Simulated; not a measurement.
Single-point calculation of CH₃BF (charge −1)

CH₃BF, charge −1, SMILES [CH2-]BF, computed with RKS wB97M-V/def2-TZVPPD.

The geometry is a minimum found at another level. The geometry comes from this level: PBE0-D4/def2-TZVPD.

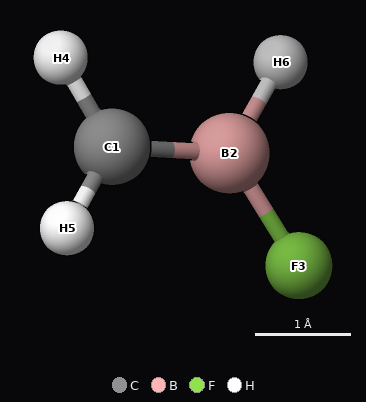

Fig. 1: The structure (ball-and-stick view, seen at a tilt; atoms are numbered from 1 in the order of the input). Bond lengths as drawn: B–C 1.45 Å, B–F 1.40 Å, B–H 1.23 Å and C–H 1.09 Å.

Key numbers

| quantity | value |
| --- | --- |
| outcome | converged |
| total energy | −4480.8115 eV |
| SCF solution under orbital rotations | stable |
| hardware | 2 threads of Arm Neoverse V1, 95 GiB of memory available, shared host |
| wall time | 6 s (CPU time 11 s) |
| peak memory | 0.32 GiB |

Input
```yaml
crystal:
  periodic: [false, false, false]
  atoms:
    - {symbol: C, position_ang: [-0.591071, 0.213461, -0.449759]}
    - {symbol: B, position_ang: [0.536649, -0.201498, 0.358939]}
    - {symbol: F, position_ang: [0.607725, -0.019351, 1.750215]}
    - {symbol: H, position_ang: [-0.611010, 0.055575, -1.528294]}
    - {symbol: H, position_ang: [-1.484239, 0.702918, -0.054587]}
    - {symbol: H, position_ang: [1.541946, -0.751105, -0.076514]}
basis:
  gaussian: {orbitals: "def2-TZVPPD.json"}
total_charge: -1
hamiltonian: {xc: {name: wB97M-V}}
```

Command:
```bash
dft run in.yaml --threads 2 --pin off --events-out ev --progress --plain --max-ram 4352MiB
```

The program's output
```
Functional definition: wB97M-V
  name "wB97M-V"
  cite "Mardirossian & Head-Gordon, J. Chem. Phys. 144, 214110 (2016) doi:10.1063/1.4952647"
  cite "Becke, J. Chem. Phys. 107, 8554 (1997) doi:10.1063/1.475007"
  cite "Vydrov & Van Voorhis, J. Chem. Phys. 133, 244103 (2010) doi:10.1063/1.3521275"
  # Of w^i u^j: cxij and so on, Table III.
  parameter omega = 0.3/bohr
  parameter cx = 0.15
  parameter cx01 = 1.007
  parameter cx10 = 0.259
  parameter css00 = 0.443
  parameter css04 = -1.437
  parameter css10 = -4.535
  parameter css20 = -3.390
  parameter css43 = 4.278
  parameter cos00 = 1.000
  parameter cos10 = 1.358
  parameter cos20 = 2.924
  parameter cos21 = -8.812
  parameter cos60 = -1.390
  parameter cos61 = 9.142
  parameter b = 6.0
  parameter c = 0.01
  gx(w, u) = 1 - cx + cx01*u + cx10*w
  gss(w, u) = css00 + css04*u^4 + css10*w + css20*w^2 + css43*w^4*u^3
  gos(w, u) = cos00 + cos10*w + (cos20 + cos21*u)*w^2 + (cos60 + cos61*u)*w^6
  exchange = spin_sum(e_x_unif_sr(omega)*gx(b97_w, b97_u_x)) + cx*exact_x_sr(omega) + exact_x_lr(omega)
  correlation = spin_sum(e_c_pw_mod_same_spin*gss(b97_w, b97_u_same))
      + integral(e_c_pw_mod_opposite_spin*gos(b97_w_opposite, b97_u_opposite)) + vv10(b, c)
713 factors; their error is unknown
238 factors; integrals over basis functions are off by at most 2.1e-5 eV
mean field evaluation 1: about -4477.2546 eV, gradient 4.0e1 eV
mean field evaluation 2: about -4477.3240 eV, gradient 4.3e1 eV
mean field evaluation 4: about -4480.8028 eV, gradient 1.7e0 eV
mean field evaluation 8: about -4480.8114 eV, gradient 4.6e-2 eV
mean field -4480.81144111 eV, -164.6667832578 hartree, gradient 3.8e-5 eV, S^2 0.000000; 0 other end points of the search recorded, 0 dependent functions left out
reference -4480.81149917 eV, -164.6667853913 hartree; 12, 12 occupied and 153, 153 virtual orbitals, 713 factors
Total energy: -4480.81149917 eV, -164.6667853913 hartree
```
